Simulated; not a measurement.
# TiO₂: does the functional matter for S of electrons?

Anatase (TiO₂) (space group I4₁/amd, No. 141); a = 3.784 Å and c = 9.515 Å. The same cell, computed in the unnamed code with PBEsol, r²SCAN, PBE and LDA; rigid bands, constant relaxation time.

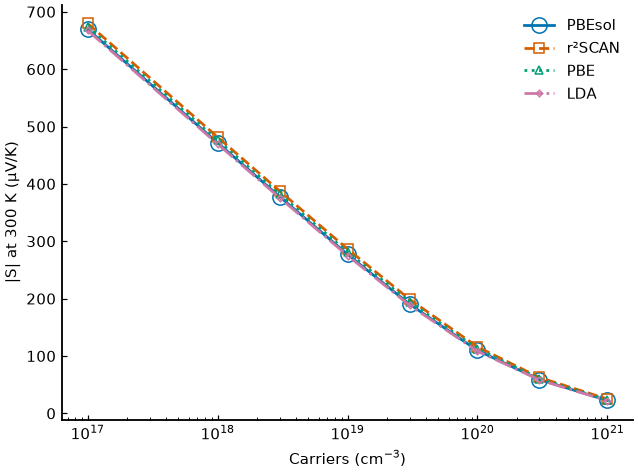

| functional | gap (eV) | |S| at 10²⁰ cm⁻³ (µV/K) |
| --- | --- | --- |
| PBEsol | 2.07 | 110 |
| r²SCAN | 2.50 | 116 |
| PBE | 2.12 | 113 |
| LDA | 2.01 | 108 |

At 10²⁰ cm⁻³ the functionals agree on |S| of electrons to within 9 µV/K.

Measured cost of this study's runs, whether or not they are used above (TiO2, 6 atoms), all on 4 threads of Arm Neoverse V2, shared host:

| program | run | level | k-mesh | cutoff | dense mesh | runs | wall time |
| --- | --- | --- | --- | --- | --- | --- | --- |
| unnamed code | SCF | PBEsol | 6×6×6 | 420 eV | – | 1 | 1.4 s |
| unnamed code | relaxation of atoms | PBEsol | 10×10×10 | 420 eV | – | 1 | 8.1 s |
| unnamed code | SCF, dense-mesh levels and bands, from a saved state | PBEsol | 10×10×10 | 420 eV | 16×16×16 | 1 | 10 s |
| unnamed code | SCF and states at listed k-points, from a saved state | PBEsol | 10×10×10 | 420 eV | – | 2 | 2.6 to 5.6 s each |
| unnamed code | SCF | PBE, spin-orbit | 10×10×10 | 420 eV | – | 1 | 34 s |
| unnamed code | SCF, dense-mesh levels and bands, from a saved state | PBE, spin-orbit | 10×10×10 | 420 eV | 16×16×16 | 1 | 2.9 min |
| unnamed code | SCF and states at listed k-points, from a saved state | PBE, spin-orbit | 10×10×10 | 420 eV | – | 2 | 29 to 87 s each |
| BoltzTraP2 | BoltzTraP2 interpolation and integration | PBE, spin-orbit | – | – | 16×16×16 | 1 | 5.6 s |
| unnamed code | SCF | r2SCAN | 10×10×10 | 500 eV | – | 1 | 9.9 s |
| unnamed code | SCF, dense-mesh levels and bands, from a saved state | r2SCAN | 10×10×10 | 500 eV | 16×16×16 | 1 | 21 s |
| unnamed code | SCF and states at listed k-points, from a saved state | r2SCAN | 10×10×10 | 500 eV | – | 2 | 6.4 to 12 s each |
| unnamed code | SCF | PBE | 10×10×10 | 420 eV | – | 1 | 3.6 s |
| unnamed code | SCF, dense-mesh levels and bands, from a saved state | PBE | 10×10×10 | 420 eV | 16×16×16 | 1 | 9.9 s |
| unnamed code | SCF and states at listed k-points, from a saved state | PBE | 10×10×10 | 420 eV | – | 2 | 2.7 to 5.7 s each |
| unnamed code | SCF | LDA | 10×10×10 | 420 eV | – | 1 | 3.8 s |
| unnamed code | SCF, dense-mesh levels and bands, from a saved state | LDA | 10×10×10 | 420 eV | 16×16×16 | 1 | 9.7 s |
| unnamed code | SCF and states at listed k-points, from a saved state | LDA | 10×10×10 | 420 eV | – | 2 | 2.6 to 5.6 s each |
